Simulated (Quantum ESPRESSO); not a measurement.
# Hf (Hafnium): converging a phonon run, part 3 of 8

Wanted: convergence of the phonon frequencies of Hf (Hafnium).

Quantum ESPRESSO 7.5; DFT LDA, scalar-relativistic, plane waves, PseudoDojo norm-conserving pseudopotentials.

So far. Step 5 (Linear response at Γ): The acoustic modes at Γ come out as far as 0.6 cm⁻¹ from zero, where they should vanish, a small numerical error. Step 6 (Modes with the sum rule): The rule moves no optical mode by more than 0.1 cm⁻¹. The relaxed cell has a = 3.107, c = 4.922 Å (conventional setting).

## (13) Ground state, cutoff 46 Ry

scf.in

```
&control
   calculation = 'scf'
   prefix = 'x'
   outdir = './tmp'
   pseudo_dir = './pseudo'
   tprnfor = .true.
   tstress = .true.
/
&system
   ibrav = 4
   celldm(1) = 5.87217501
   celldm(3) = 1.58394751
   nat = 2
   ntyp = 1
   ecutwfc = 46.0
   occupations = 'smearing'
   smearing = 'mv'
   degauss = 0.02
/
&electrons
   conv_thr = 1.0d-12
   mixing_beta = 0.7
   electron_maxstep = 100
/
ATOMIC_SPECIES
 Hf    178.4900  Hf.upf
ATOMIC_POSITIONS crystal
 Hf     0.333333333   0.666666667   0.250000000
 Hf     0.666666667   0.333333333   0.750000000
K_POINTS automatic
 15 15 8 0 0 0
```

The run is started by

```sh
> OMP_NUM_THREADS=1 mpirun -n 4 pw.x -nk 4 -in scf.in > scf.out
```

Output:

```text
[banners, grids, parts of the stress and lines that vanish by symmetry left out]
[banner, memory and clock lines left out]
Program PWSCF v.7.5

[...]
kinetic-energy cutoff     =      46.0000  Ry
     charge density cutoff     =     184.0000  Ry
     scf convergence threshold =      1.0E-12
[...]
Exchange-correlation= SLA  PW   NOGX NOGC
                           (   1   4   0   0   0   0   0)
[...]
24 Sym. Ops., with inversion, found (12 have fractional translation)
[...]
number of k points=   135  Marzari-Vanderbilt smearing, width (Ry)=  0.0200
[...]
c_bands:  1 eigenvalues not converged
[...]
End of self-consistent calculation
[...]
the Fermi energy is    15.6906 ev
!    total energy              =    -225.78568184 Ry
[...]
convergence has been achieved in   8 iterations
[...]
atom    1 type  1   force =     0.00000000    0.00000000    0.00000000
     atom    2 type  1   force =     0.00000000    0.00000000    0.00000000
     Total force =     0.000000     Total SCF correction =     0.000000
[...]
total   stress  (Ry/bohr**3)                   (kbar)     P=      -17.65
[...]
XML data file, charge density, pseudopotentials, collected wavefunctions
```

Run time: 11 s. Hardware: 4 MPI ranks of Arm Neoverse V2, shared host; 42 s of CPU time.

## (14) Zone-centre response, cutoff 46 Ry

It starts from a fresh copy of the ground state of step 13.

ph.in

```
phonons
&inputph
   prefix = 'x'
   outdir = './tmp'
   fildyn = 's.dyn'
   tr2_ph = 1.0d-18
   alpha_mix(1) = 0.4
   nmix_ph = 8
/
0.000000000000 0.000000000000 0.000000000000
```

The run is started by

```sh
> OMP_NUM_THREADS=1 mpirun -n 4 ph.x -nk 4 -in ph.in > ph.out
```

Output:

```text
[banners, grids, parts of the stress and lines that vanish by symmetry left out]
[banner, memory and clock lines left out]
Program PHONON v.7.5

[...]
Exchange-correlation= PW
                           (   1   4   0   0   0   0   0)
[...]
kinetic-energy cut-off    =      46.0000  Ry
     charge density cut-off    =     184.0000  Ry
     convergence threshold     =      1.0E-18
[...]
Exchange-correlation= PW
                           (   1   4   0   0   0   0   0)
[...]
q = (   0.0000000   0.0000000   0.0000000 )
     25 Sym.Ops. (with q -> -q+G )
     G cutoff =  160.7149  (  11693 G-vectors)     FFT grid: ( 25, 25, 48)
     number of k points=   135  Marzari-Vanderbilt smearing, width (Ry)=  0.0200
[...]
Mode symmetry, D_6h(6/mmm) point group:
[...]
Representation #   1 mode #   1
[...]
End of self-consistent calculation
     Convergence has been achieved
     Representation #   2 modes #   2   3
[...]
End of self-consistent calculation
     Convergence has been achieved
     Representation #   3 mode #   4
[...]
End of self-consistent calculation
     Convergence has been achieved
     Representation #   4 modes #   5   6
[...]
End of self-consistent calculation
     Convergence has been achieved
[...]
q = (    0.000000000   0.000000000   0.000000000 )
[...]
freq (    1) =       0.007080 [THz] =       0.236163 [cm-1]
     freq (    2) =       0.016427 [THz] =       0.547950 [cm-1]
     freq (    3) =       0.016427 [THz] =       0.547950 [cm-1]
     freq (    4) =       2.159577 [THz] =      72.035743 [cm-1]
     freq (    5) =       2.159577 [THz] =      72.035743 [cm-1]
     freq (    6) =       3.408362 [THz] =     113.690707 [cm-1]
[...]
Mode symmetry, D_6h(6/mmm) point group:
     freq (   1-   1) =          0.2  [cm-1]   --> A_2u            I
     freq (   2-   3) =          0.5  [cm-1]   --> E_1u            I
     freq (   4-   5) =         72.0  [cm-1]   --> E_2g            R
     freq (   6-   6) =        113.7  [cm-1]   --> B_1g
```

Elapsed: 2.4 min, on 4 MPI ranks; 9.7 min of CPU time.

The highest optical mode lies at 113.7 cm⁻¹, -1.5 from the run before, and the lowest at 72.0 cm⁻¹.

## (15) Zone-centre response, cutoff 58 Ry

It starts from a fresh copy of the ground state of step 4.

ph.in is that of step 14.

Output:

```text
[banners, grids, parts of the stress and lines that vanish by symmetry left out]
[banner, memory and clock lines left out]
Program PHONON v.7.5

[...]
Exchange-correlation= PW
                           (   1   4   0   0   0   0   0)
[...]
kinetic-energy cut-off    =      58.0000  Ry
     charge density cut-off    =     232.0000  Ry
     convergence threshold     =      1.0E-18
[...]
Exchange-correlation= PW
                           (   1   4   0   0   0   0   0)
[...]
q = (   0.0000000   0.0000000   0.0000000 )
     25 Sym.Ops. (with q -> -q+G )
     G cutoff =  202.6405  (  16611 G-vectors)     FFT grid: ( 30, 30, 48)
     number of k points=   135  Marzari-Vanderbilt smearing, width (Ry)=  0.0200
[...]
Mode symmetry, D_6h(6/mmm) point group:
[...]
Representation #   1 mode #   1
[...]
End of self-consistent calculation
     Convergence has been achieved
     Representation #   2 modes #   2   3
[...]
End of self-consistent calculation
     Convergence has been achieved
     Representation #   3 mode #   4
[...]
End of self-consistent calculation
     Convergence has been achieved
     Representation #   4 modes #   5   6
[...]
End of self-consistent calculation
     Convergence has been achieved
[...]
q = (    0.000000000   0.000000000   0.000000000 )
[...]
freq (    1) =       0.008151 [THz] =       0.271874 [cm-1]
     freq (    2) =       0.018392 [THz] =       0.613494 [cm-1]
     freq (    3) =       0.018392 [THz] =       0.613494 [cm-1]
     freq (    4) =       2.162245 [THz] =      72.124715 [cm-1]
     freq (    5) =       2.162245 [THz] =      72.124715 [cm-1]
     freq (    6) =       3.414089 [THz] =     113.881738 [cm-1]
[...]
Mode symmetry, D_6h(6/mmm) point group:
     freq (   1-   1) =          0.3  [cm-1]   --> A_2u            I
     freq (   2-   3) =          0.6  [cm-1]   --> E_1u            I
     freq (   4-   5) =         72.1  [cm-1]   --> E_2g            R
     freq (   6-   6) =        113.9  [cm-1]   --> B_1g
```

Wall time 3.7 min (4 MPI ranks); 15 min of CPU time.

The highest optical mode lies at 113.9 cm⁻¹, +0.2 from the run before, and the lowest at 72.1 cm⁻¹.

## (16) Self-consistent run for the response, cutoff 72 Ry

Edit scf.in of step 13 so:

```diff
@@ -14,3 +14,3 @@
    ntyp = 1
-   ecutwfc = 46.0
+   ecutwfc = 72.0
    occupations = 'smearing'
```

The run is started by

```sh
> OMP_NUM_THREADS=1 mpirun -n 4 pw.x -nk 4 -in scf.in > scf.out
```

Output:

```text
[banners, grids, parts of the stress and lines that vanish by symmetry left out]
[banner, memory and clock lines left out]
Program PWSCF v.7.5

[...]
kinetic-energy cutoff     =      72.0000  Ry
     charge density cutoff     =     288.0000  Ry
     scf convergence threshold =      1.0E-12
[...]
Exchange-correlation= SLA  PW   NOGX NOGC
                           (   1   4   0   0   0   0   0)
[...]
24 Sym. Ops., with inversion, found (12 have fractional translation)
[...]
number of k points=   135  Marzari-Vanderbilt smearing, width (Ry)=  0.0200
[...]
End of self-consistent calculation
[...]
the Fermi energy is    15.6903 ev
!    total energy              =    -225.78904946 Ry
[...]
convergence has been achieved in   8 iterations
[...]
atom    1 type  1   force =     0.00000000    0.00000000    0.00000000
     atom    2 type  1   force =     0.00000000    0.00000000    0.00000000
     Total force =     0.000000     Total SCF correction =     0.000000
[...]
total   stress  (Ry/bohr**3)                   (kbar)     P=       -0.03
[...]
XML data file, charge density, pseudopotentials, collected wavefunctions
```

It took 20 s on 4 MPI ranks; 78 s of CPU time.

## (17) Linear response at Γ, cutoff 72 Ry

It starts from a fresh copy of the ground state of step 16.

ph.in is that of step 15.

The run is started by

```sh
> OMP_NUM_THREADS=1 mpirun -n 4 ph.x -nk 4 -in ph.in > ph.out
```

Output:

```text
[banners, grids, parts of the stress and lines that vanish by symmetry left out]
[banner, memory and clock lines left out]
Program PHONON v.7.5

[...]
Exchange-correlation= PW
                           (   1   4   0   0   0   0   0)
[...]
kinetic-energy cut-off    =      72.0000  Ry
     charge density cut-off    =     288.0000  Ry
     convergence threshold     =      1.0E-18
[...]
Exchange-correlation= PW
                           (   1   4   0   0   0   0   0)
[...]
q = (   0.0000000   0.0000000   0.0000000 )
     25 Sym.Ops. (with q -> -q+G )
     G cutoff =  251.5537  (  22935 G-vectors)     FFT grid: ( 32, 32, 54)
     number of k points=   135  Marzari-Vanderbilt smearing, width (Ry)=  0.0200
[...]
Mode symmetry, D_6h(6/mmm) point group:
[...]
Representation #   1 mode #   1
[...]
End of self-consistent calculation
     Convergence has been achieved
     Representation #   2 modes #   2   3
[...]
End of self-consistent calculation
     Convergence has been achieved
     Representation #   3 mode #   4
[...]
End of self-consistent calculation
     Convergence has been achieved
     Representation #   4 modes #   5   6
[...]
End of self-consistent calculation
     Convergence has been achieved
[...]
q = (    0.000000000   0.000000000   0.000000000 )
[...]
freq (    1) =      -0.008585 [THz] =      -0.286374 [cm-1]
     freq (    2) =       0.012326 [THz] =       0.411138 [cm-1]
     freq (    3) =       0.012326 [THz] =       0.411138 [cm-1]
     freq (    4) =       2.162552 [THz] =      72.134954 [cm-1]
     freq (    5) =       2.162552 [THz] =      72.134954 [cm-1]
     freq (    6) =       3.414556 [THz] =     113.897332 [cm-1]
[...]
Mode symmetry, D_6h(6/mmm) point group:
     freq (   1-   1) =         -0.3  [cm-1]   --> A_2u            I
     freq (   2-   3) =          0.4  [cm-1]   --> E_1u            I
     freq (   4-   5) =         72.1  [cm-1]   --> E_2g            R
     freq (   6-   6) =        113.9  [cm-1]   --> B_1g
```

The job ended after 4.5 min (4 MPI ranks; 18 min of CPU time).

The highest optical mode lies at 113.9 cm⁻¹, +0.0 from the run before, and the lowest at 72.1 cm⁻¹.

## (18) The series together: ecutwfc

No sum rule. Series, by row:

| ecutwfc (Ry) | mode 1 (cm⁻¹) | mode 2 (cm⁻¹) | mode 3 (cm⁻¹) | mode 4 (cm⁻¹) | mode 5 (cm⁻¹) | mode 6 (cm⁻¹) | pressure (GPa) | CPU time (s) |
| --- | --- | --- | --- | --- | --- | --- | --- | --- |
| 20 | 0.06 | 0.06 | 0.4 | 71.66 | 71.66 | 122.7 | -55.25 | 227.4 |
| 29 | -0.29 | -0.29 | -0.13 | 71.02 | 71.02 | 116.1 | -30.28 | 372.2 |
| 38 | -0.22 | -0.22 | 0.22 | 72.09 | 72.09 | 115.2 | -9.45 | 548.7 |
| 46 | 0.24 | 0.55 | 0.55 | 72.04 | 72.04 | 113.7 | -1.77 | 625.4 |
| 58 | 0.27 | 0.61 | 0.61 | 72.12 | 72.12 | 113.9 | -0.01 | 952.9 |
| 72 | -0.29 | 0.41 | 0.41 | 72.13 | 72.13 | 113.9 | 0 | 1167 |

Shifts of the modes along the series. Table of frequency less that of the tightest run by ecutwfc:

| ecutwfc (Ry) | optical mode 1 (cm⁻¹) | optical mode 3 (cm⁻¹) |
| --- | --- | --- |
| 20.0 | -0.47 | 8.8 |
| 29.0 | -1.11 | 2.22 |
| 38.0 | -0.04 | 1.26 |
| 46.0 | -0.09 | -0.21 |
| 58.0 | -0.01 | -0.02 |
| 72.0 | 0 | 0 |

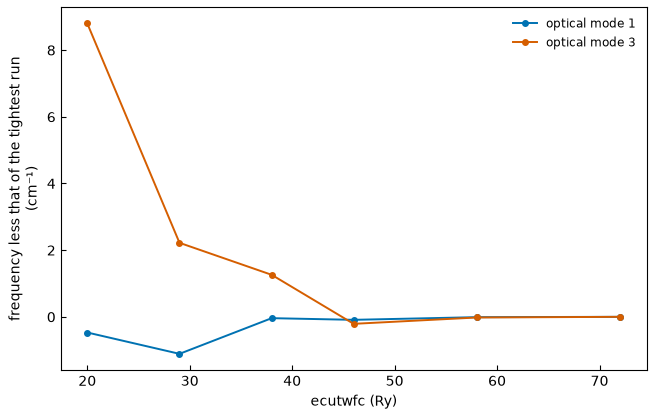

Frequency less that of the tightest run against ecutwfc.

The optical modes lie up to 8.8 cm⁻¹ from the reference run of the series, and 0.02 cm⁻¹ in the run next to it. These are the frequencies of ph.x before the sum rule.

## (19) Self-consistent run for the response, k mesh 2×2×1

Edit scf.in of step 16 so:

```diff
@@ -14,3 +14,3 @@
    ntyp = 1
-   ecutwfc = 72.0
+   ecutwfc = 58.0
    occupations = 'smearing'
@@ -30,2 +30,2 @@
 K_POINTS automatic
- 15 15 8 0 0 0
+ 2 2 1 0 0 0
```

The run is started by

```sh
> OMP_NUM_THREADS=1 mpirun -n 4 pw.x -nk 2 -in scf.in > scf.out
```

Output:

```text
[banners, grids, parts of the stress and lines that vanish by symmetry left out]
[banner, memory and clock lines left out]
Program PWSCF v.7.5

[...]
kinetic-energy cutoff     =      58.0000  Ry
     charge density cutoff     =     232.0000  Ry
     scf convergence threshold =      1.0E-12
[...]
Exchange-correlation= SLA  PW   NOGX NOGC
                           (   1   4   0   0   0   0   0)
[...]
24 Sym. Ops., with inversion, found (12 have fractional translation)
[...]
number of k points=     2  Marzari-Vanderbilt smearing, width (Ry)=  0.0200
[...]
End of self-consistent calculation
[...]
the Fermi energy is    16.5065 ev
!    total energy              =    -225.86044148 Ry
[...]
convergence has been achieved in  13 iterations
[...]
atom    1 type  1   force =     0.00000000    0.00000000    0.00000000
     atom    2 type  1   force =     0.00000000    0.00000000    0.00000000
     Total force =     0.000000     Total SCF correction =     0.000000
[...]
total   stress  (Ry/bohr**3)                   (kbar)     P=      -58.16
[...]
XML data file, charge density, pseudopotentials, collected wavefunctions
```

Run time: 1.1 s. Hardware: 4 MPI ranks; 4.2 s of CPU time.

## (20) Linear response at Γ, k mesh 2×2×1

The response is a sum over the zone, so the k mesh is scanned at a fixed cell.

It starts from a fresh copy of the ground state of step 19.

ph.in is that of step 17.

The run is started by

```sh
> OMP_NUM_THREADS=1 mpirun -n 4 ph.x -nk 2 -in ph.in > ph.out
```

Output:

```text
[banners, grids, parts of the stress and lines that vanish by symmetry left out]
[banner, memory and clock lines left out]
Program PHONON v.7.5

[...]
Exchange-correlation= PW
                           (   1   4   0   0   0   0   0)
[...]
kinetic-energy cut-off    =      58.0000  Ry
     charge density cut-off    =     232.0000  Ry
     convergence threshold     =      1.0E-18
[...]
Exchange-correlation= PW
                           (   1   4   0   0   0   0   0)
[...]
q = (   0.0000000   0.0000000   0.0000000 )
     25 Sym.Ops. (with q -> -q+G )
     G cutoff =  202.6405  (   8306 G-vectors)     FFT grid: ( 30, 30, 48)
     number of k points=     2  Marzari-Vanderbilt smearing, width (Ry)=  0.0200
[...]
Mode symmetry, D_6h(6/mmm) point group:
[...]
Representation #   1 mode #   1
[...]
End of self-consistent calculation
     Convergence has been achieved
     Representation #   2 modes #   2   3
[...]
End of self-consistent calculation
     Convergence has been achieved
     Representation #   3 mode #   4
[...]
End of self-consistent calculation
     Convergence has been achieved
     Representation #   4 modes #   5   6
[...]
End of self-consistent calculation
     Convergence has been achieved
[...]
q = (    0.000000000   0.000000000   0.000000000 )
[...]
freq (    1) =      -2.361473 [THz] =     -78.770267 [cm-1]
     freq (    2) =      -2.361473 [THz] =     -78.770267 [cm-1]
     freq (    3) =       0.019515 [THz] =       0.650953 [cm-1]
     freq (    4) =       0.025525 [THz] =       0.851407 [cm-1]
     freq (    5) =       0.025525 [THz] =       0.851407 [cm-1]
     freq (    6) =       5.016087 [THz] =     167.318662 [cm-1]
[...]
Mode symmetry, D_6h(6/mmm) point group:
     freq (   1-   2) =        -78.8  [cm-1]   --> E_2g            R
     freq (   3-   3) =          0.7  [cm-1]   --> A_2u            I
     freq (   4-   5) =          0.9  [cm-1]   --> E_1u            I
     freq (   6-   6) =        167.3  [cm-1]   --> B_1g
```

Elapsed: 5.1 s, on 4 MPI ranks; 20 s of CPU time.

## (21) Ground state, k mesh 3×3×2

Edit scf.in of step 19 so:

```diff
@@ -30,2 +30,2 @@
 K_POINTS automatic
- 2 2 1 0 0 0
+ 3 3 2 0 0 0
```

The run is started by

```sh
> OMP_NUM_THREADS=1 mpirun -n 4 pw.x -nk 4 -in scf.in > scf.out
```

Output:

```text
[banners, grids, parts of the stress and lines that vanish by symmetry left out]
[banner, memory and clock lines left out]
Program PWSCF v.7.5

[...]
kinetic-energy cutoff     =      58.0000  Ry
     charge density cutoff     =     232.0000  Ry
     scf convergence threshold =      1.0E-12
[...]
Exchange-correlation= SLA  PW   NOGX NOGC
                           (   1   4   0   0   0   0   0)
[...]
24 Sym. Ops., with inversion, found (12 have fractional translation)
[...]
number of k points=     6  Marzari-Vanderbilt smearing, width (Ry)=  0.0200
[...]
End of self-consistent calculation
[...]
the Fermi energy is    15.7881 ev
!    total energy              =    -225.79273439 Ry
[...]
convergence has been achieved in   9 iterations
[...]
atom    1 type  1   force =     0.00000000    0.00000000    0.00000000
     atom    2 type  1   force =     0.00000000    0.00000000    0.00000000
     Total force =     0.000000     Total SCF correction =     0.000000
[...]
total   stress  (Ry/bohr**3)                   (kbar)     P=       -4.15
[...]
XML data file, charge density, pseudopotentials, collected wavefunctions
```

It took 1.8 s on 4 MPI ranks.

## (22) Zone-centre response, k mesh 3×3×2

It starts from a fresh copy of the ground state of step 21.

ph.in is that of step 20.

The run is started by

```sh
> OMP_NUM_THREADS=1 mpirun -n 4 ph.x -nk 4 -in ph.in > ph.out
```

Output:

```text
[banners, grids, parts of the stress and lines that vanish by symmetry left out]
[banner, memory and clock lines left out]
Program PHONON v.7.5

[...]
Exchange-correlation= PW
                           (   1   4   0   0   0   0   0)
[...]
kinetic-energy cut-off    =      58.0000  Ry
     charge density cut-off    =     232.0000  Ry
     convergence threshold     =      1.0E-18
[...]
Exchange-correlation= PW
                           (   1   4   0   0   0   0   0)
[...]
q = (   0.0000000   0.0000000   0.0000000 )
     25 Sym.Ops. (with q -> -q+G )
     G cutoff =  202.6405  (  16611 G-vectors)     FFT grid: ( 30, 30, 48)
     number of k points=     6  Marzari-Vanderbilt smearing, width (Ry)=  0.0200
[...]
Mode symmetry, D_6h(6/mmm) point group:
[...]
Representation #   1 mode #   1
[...]
End of self-consistent calculation
     Convergence has been achieved
     Representation #   2 modes #   2   3
[...]
End of self-consistent calculation
     Convergence has been achieved
     Representation #   3 mode #   4
[...]
End of self-consistent calculation
     Convergence has been achieved
     Representation #   4 modes #   5   6
[...]
End of self-consistent calculation
     Convergence has been achieved
[...]
q = (    0.000000000   0.000000000   0.000000000 )
[...]
freq (    1) =      -0.011252 [THz] =      -0.375312 [cm-1]
     freq (    2) =       0.014762 [THz] =       0.492392 [cm-1]
     freq (    3) =       0.014762 [THz] =       0.492392 [cm-1]
     freq (    4) =       1.899450 [THz] =      63.358837 [cm-1]
     freq (    5) =       2.052757 [THz] =      68.472587 [cm-1]
     freq (    6) =       2.052757 [THz] =      68.472587 [cm-1]
[...]
Mode symmetry, D_6h(6/mmm) point group:
     freq (   1-   1) =         -0.4  [cm-1]   --> A_2u            I
     freq (   2-   3) =          0.5  [cm-1]   --> E_1u            I
     freq (   4-   4) =         63.4  [cm-1]   --> B_1g
     freq (   5-   6) =         68.5  [cm-1]   --> E_2g            R
```

It took 13 s on 4 MPI ranks; 51 s of CPU time.

## (23) Ground state, k mesh 4×4×2

Edit scf.in of step 21 so:

```diff
@@ -30,2 +30,2 @@
 K_POINTS automatic
- 3 3 2 0 0 0
+ 4 4 2 0 0 0
```

The run is started by

```sh
> OMP_NUM_THREADS=1 mpirun -n 4 pw.x -nk 4 -in scf.in > scf.out
```

Output:

```text
[banners, grids, parts of the stress and lines that vanish by symmetry left out]
[banner, memory and clock lines left out]
Program PWSCF v.7.5

[...]
kinetic-energy cutoff     =      58.0000  Ry
     charge density cutoff     =     232.0000  Ry
     scf convergence threshold =      1.0E-12
[...]
Exchange-correlation= SLA  PW   NOGX NOGC
                           (   1   4   0   0   0   0   0)
[...]
24 Sym. Ops., with inversion, found (12 have fractional translation)
[...]
number of k points=     8  Marzari-Vanderbilt smearing, width (Ry)=  0.0200
[...]
End of self-consistent calculation
[...]
the Fermi energy is    15.5201 ev
!    total energy              =    -225.78493285 Ry
[...]
convergence has been achieved in   8 iterations
[...]
atom    1 type  1   force =     0.00000000    0.00000000    0.00000000
     atom    2 type  1   force =     0.00000000    0.00000000    0.00000000
     Total force =     0.000000     Total SCF correction =     0.000000
[...]
total   stress  (Ry/bohr**3)                   (kbar)     P=        2.67
[...]
XML data file, charge density, pseudopotentials, collected wavefunctions
```

It took 1.7 s on 4 MPI ranks; 6.4 s of CPU time.

[end of part 3 of 8]

[Host names and launcher messages were left out of these logs when they were recorded.]

[Logs are printed without paths, hosts, clocks, repeated set-up lines and the standing remarks that a program may print on its own settings, such as how far it seeks lower states.]

[Hosts, paths, dates, database ids (printed as entryN), source tags and the programs' standing remarks are cut or masked in the printed files.]
